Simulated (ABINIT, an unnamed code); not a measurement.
# Quasiparticle gap of PbI2 (P-3m1) in ABINIT, part 3 of 3

Wanted: ground state, empty states, screening and self-energy for PbI2 (P-3m1).

ABINIT 10.8.3; PBE and many-body steps on it, plane waves. Known limits of the many-body steps: not at the basis limit; exchange with frozen shells missing; no spin-orbit coupling; coarse k mesh.

So far. Step 4 (Empty states on the mesh, 3×3×2 mesh, 81 bands): On this mesh the gap is 2.221 eV. Step 5 (Screening, 3×3×2 mesh, 75 bands, screening to 98 eV): Local fields lower ε∞ by 20 %. On a Γ-centred mesh this coarse the value itself is usually too large, while a short band sum pulls it down.

## 6. Self-energy, 3×3×2 mesh, 75 bands, screening to 98 eV

The self-energy is evaluated for the states that the input lists, and the levels follow from it, in one-shot runs by the linearised quasiparticle equation.

This step: G0W0 on PBE, plane waves, norm-conserving pseudopotentials.

run.abi reads:

```
acell 3*1.0 Angstrom
rprim 
  4.554999999978 0.000000000005 0.000000000000
  -2.277499999993 3.944745714217 0.000000000000
  0.000000000000 0.000000000000 6.977000000000
ntypat 2
znucl 82 53
natom 3
typat 1 2 2
xred 
  0.000000000000 0.000000000000 0.000000000000
  0.333333333333 0.666666666667 0.265000000000
  0.666666666667 0.333333333333 0.735000000000
pp_dirpath "pseudos"
pseudos "Pb.upf, I.upf"
ecut 31
ngkpt 3 3 2
nshiftk 1
shiftk 0 0 0
kptopt 1
chksymbreak 0
istwfk *1
occopt 1
irdwfk 1
optdriver 4
nband 75
gwcalctyp 0
ecutsigx 31
symsigma 1
nkptgw 2
kptgw 
  0.0000000000 0.0000000000 0.5000000000
  0.0000000000 0.0000000000 0.0000000000
bdgw 
  12 17
  12 17
ecuteps 3.6
irdscr 1
ppmodel 1
indata_prefix "in"
outdata_prefix "out"
tmpdata_prefix "tmp"
```

Run with:

```bash
> OMP_NUM_THREADS=1 mpirun -n 4 abinit run.abi > log
```

Numbers of over 12 decimals in the logs are rounded to 6 here.

Output:

```text
.Version 10.8.3 of ABINIT. v10.8.2 released Aug 2026.

 Symmetries : space group P-3 m 1 (#164); Bravais hP (primitive hexag.)
[... echo of the input left out ...]
== DATASET  1 ==================================================================
-   mpi_nproc: 4, omp_nthreads: 1 (-1 if OMP is not activated)

--- !DatasetInfo
iteration_state: {dtset: 1, }
dimensions: {natom: 3, nkpt: 6, mband: 75, nsppol: 1, nspinor: 1, nspden: 1, mpw: 7018, }
cutoff_energies: {ecut:  31.0, pawecutdg:  -1.0, }
electrons: {nelect:   2.80000000E+01, charge:   0.00000000E+00, occopt:   1.00000000E+00, tsmear:   1.00000000E-02, }

 SIGMA: Calculation of the GW corrections

 Based on a program developped by R.W. Godby, V. Olevano, G. Onida, and L. Reining.
 Incorporated in ABINIT by V. Olevano, G.-M. Rignanese, and M. Torrent.
.Using double precision arithmetic ; gwpc =  8

[... cell and pseudopotentials left out ...]
--------------------------------------------------------------------------------

 ==== K-mesh for the wavefunctions ====
 Number of points in the irreducible wedge :     6
[... list of points left out ...]
 Together with 12 symmetry operations and time-reversal symmetry
 yields    18 points in the full Brillouin Zone.

 ==== Q-mesh for screening function ====
 Number of points in the irreducible wedge :     6
[... list of points left out ...]
 Together with 12 symmetry operations and time-reversal symmetry
 yields    18 points in the full Brillouin Zone.

 vcoul_init : cutoff-mode = AUXILIARY_FUNCTION
 q-points for optical limit:   1
     1)      0.000010    0.000020    0.000030
 setmesh: FFT mesh size selected  =    40x   40x   72
          total number of points  =       115200

 Number of electrons calculated from density =   28.0000; Expected =   28.0000
 average of density, n =  0.033097
 r_s =    1.9322
 omega_plasma =   17.5488 [eV]

 === KS Band Gaps ===
  >>>> For spin  1
   Minimum direct gap =   2.2206 [eV], located at k-point      :   0.0000  0.0000  0.5000
   Fundamental gap    =   2.2206 [eV], Top of valence bands at :   0.0000  0.0000  0.5000
                                       Bottom of conduction at :   0.0000  0.0000  0.5000
 SIGMA fundamental parameters:
 PLASMON POLE MODEL  1
 number of plane-waves for SigmaX                 6957
 number of plane-waves for SigmaC and W            287
 number of plane-waves for wavefunctions          6957
 number of bands                                    75
 number of independent spin polarizations            1
 number of spinorial components                      1
 number of k-points in IBZ                           6
 number of q-points in IBZ                           6
 number of symmetry operations                      12
 number of k-points in BZ                           18
 number of q-points in BZ                           18
 number of frequencies for dSigma/dE                 9
 frequency step for dSigma/dE [eV]                0.25
 number of omega for Sigma on real axis              0
 max omega for Sigma on real axis  [eV]           0.00
 zcut for avoiding poles [eV]                     0.10

 EPSILON^-1 parameters (SCR file):
 dimension of the eps^-1 matrix on file            287
 dimension of the eps^-1 matrix used               287
 number of plane-waves for wavefunctions          6957
 number of bands                                    75
 number of q-points in IBZ                           6
 number of frequencies                               2
 number of real frequencies                          1
 number of imag frequencies                          1

 matrix elements of self-energy operator (all in [eV])

 Perturbative Calculation

--- !SelfEnergy_ee
iteration_state: {dtset: 1, }
kpoint     : [   0.000,    0.000,    0.500, ]
spin       : 1
KS_gap     :    2.221
QP_gap     :    2.729
Delta_QP_KS:    0.508
data: !SigmaeeData |
     Band     E0 <VxcDFT>   SigX SigC(E0)      Z dSigC/dE  Sig(E)    E-E0       E
       12   0.543 -11.450 -14.019   2.300   0.781  -0.280 -11.660  -0.210   0.333
       13   0.543 -11.450 -14.019   2.300   0.781  -0.280 -11.660  -0.210   0.333
       14   1.299 -11.859 -13.771   1.722   0.790  -0.266 -12.009  -0.149   1.150
       15   3.520  -8.922  -5.802  -2.678   0.813  -0.231  -8.563   0.359   3.879
       16   4.474 -10.002  -6.950  -2.512   0.806  -0.240  -9.566   0.436   4.909
       17   4.474 -10.002  -6.950  -2.512   0.806  -0.240  -9.566   0.436   4.909

--- !SelfEnergy_ee
iteration_state: {dtset: 1, }
kpoint     : [   0.000,    0.000,    0.000, ]
spin       : 1
KS_gap     :    3.170
QP_gap     :    3.812
Delta_QP_KS:    0.642
data: !SigmaeeData |
     Band     E0 <VxcDFT>   SigX SigC(E0)      Z dSigC/dE  Sig(E)    E-E0       E
       12   0.365 -11.332 -13.985   2.344   0.780  -0.282 -11.573  -0.241   0.125
       13   0.365 -11.332 -13.985   2.344   0.780  -0.282 -11.573  -0.241   0.125
       14   0.593 -11.408 -13.980   2.274   0.780  -0.282 -11.641  -0.233   0.359
       15   3.762  -9.089  -5.925  -2.659   0.810  -0.235  -8.680   0.409   4.171
       16   4.664 -10.191  -7.064  -2.542   0.804  -0.244  -9.721   0.470   5.134
       17   4.664 -10.191  -7.064  -2.542   0.804  -0.244  -9.721   0.470   5.134

== END DATASET(S) ==============================================================
================================================================================

 -outvars: echo values of variables after computation  --------
           etotal      0.0000000000E+00
            nband          75
             nkpt           6
          spgroup         164
 [... the other variables as echoed above ...]

 Calculation completed.
```

This step gave:

| Quantity | Value |
| --- | --- |
| G0W0 gap on the points computed | 2.729 eV |
| starting gap on the mesh | 2.221 eV |
| k of the valence top | 0, 0, 0.5 |
| k of the conduction bottom | 0, 0, 0.5 |
| Z at the valence top | 0.79 |
| Z at the conduction bottom | 0.813 |
| least direct G0W0 gap on the computed points | 2.729 eV |

The gap on the mesh goes from 2.22 eV to 2.73 eV, a correction of +0.51 eV.

Limits: finite bands, cutoff and mesh; exchange with frozen shells missing; no spin-orbit coupling; coarse k mesh. v1 is the top filled band, c1 the lowest empty one. The levels before and after the correction (eV, zero at the valence-band top of each column):

```
           conduction bottom  valence top
Kohn-Sham               2.22         0.00
     G0W0               2.73         0.00
```

```
                     level  energy (eV)
Kohn-Sham  (0 0 0.5) v3-v2       -0.756
Kohn-Sham     (0 0 0.5) v1        0.000
Kohn-Sham     (0 0 0.5) c1        2.221
Kohn-Sham  (0 0 0.5) c2-c3        3.174
     G0W0  (0 0 0.5) v3-v2       -0.817
     G0W0     (0 0 0.5) v1        0.000
     G0W0     (0 0 0.5) c1        2.729
     G0W0  (0 0 0.5) c2-c3        3.759
```

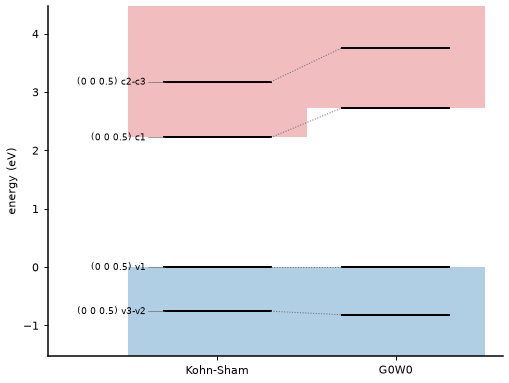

Levels before and after the correction. Shaded: valence and conduction bands.

## 8. What came out

* PBE gap: 2.22 eV, direct
* G0W0 gap on the mesh: 2.73 eV
* GW settings: 3×3×2 mesh, 75 bands, screening to 98 eV, Godby-Needs plasmon pole
* known limits: not at the basis limit; exchange with frozen shells missing; no spin-orbit coupling; coarse k mesh

What this shows: G0W0 moves the gap on the mesh from 2.22 eV to 2.73 eV (+0.51 eV), with Z of 0.79 and 0.81 at the edges. Local fields lower the RPA ε∞ on this mesh from 7.65 to 6.12; a Γ-centred mesh this coarse tends to raise both, most where the direct gap is narrow, while a short band sum lowers them. Only 2 of the mesh's irreducible points were corrected, so a valley elsewhere could overtake. Bands and cutoff are finite, so the gap is not at the basis limit. The miss can reach some tenths of an eV and take either sign; the mesh is an error of its own. In the G0W0 run levels were corrected at 2 k points alone, so a gap called «on the mesh» is the least over those, and an edge elsewhere would be missed. The 3×3×2 mesh is coarse for this cell, which bears on the long-range parts of exchange and screening. Where an edge is built on 6p states of lead, bismuth or thallium, scalar-relativistic gaps usually stand too wide, by a few tenths to over one eV. The norm-conserving file of at least one element keeps a d shell over frozen s and p shells of the same row. Exchange with those shells is missing from the self-energy, an error of 0.3 to 0.9 eV in cases checked, whose sign depends on which edge lies on those atoms. The many-body steps are scalar-relativistic: spin-orbit coupling is not in them.

[Paths, hosts, dates, memory and timing lines, banners, echoed tables and standing remarks are left out of the program output.]

[Logs are printed without paths, hosts, clocks, repeated set-up lines and the standing remarks that a program may print on its own settings, such as how far it seeks lower states.]

[Runs of the session that timed out or met a known fault of the program may be left out.]

[Hosts, paths, dates, database ids (printed as entryN), source tags and the programs' standing remarks are cut or masked in the printed files.]

[G0W0 gaps are taken among the corrected bands and points alone; a level outside them can change the order at an edge.]

[Where the unnamed code stands beside ABINIT at settings called matched, ABINIT's density can come from a denser mesh and the files from another edition; pairs whose starting gaps differed by over 0.03 eV were left out, so agreement reads better than it is.]
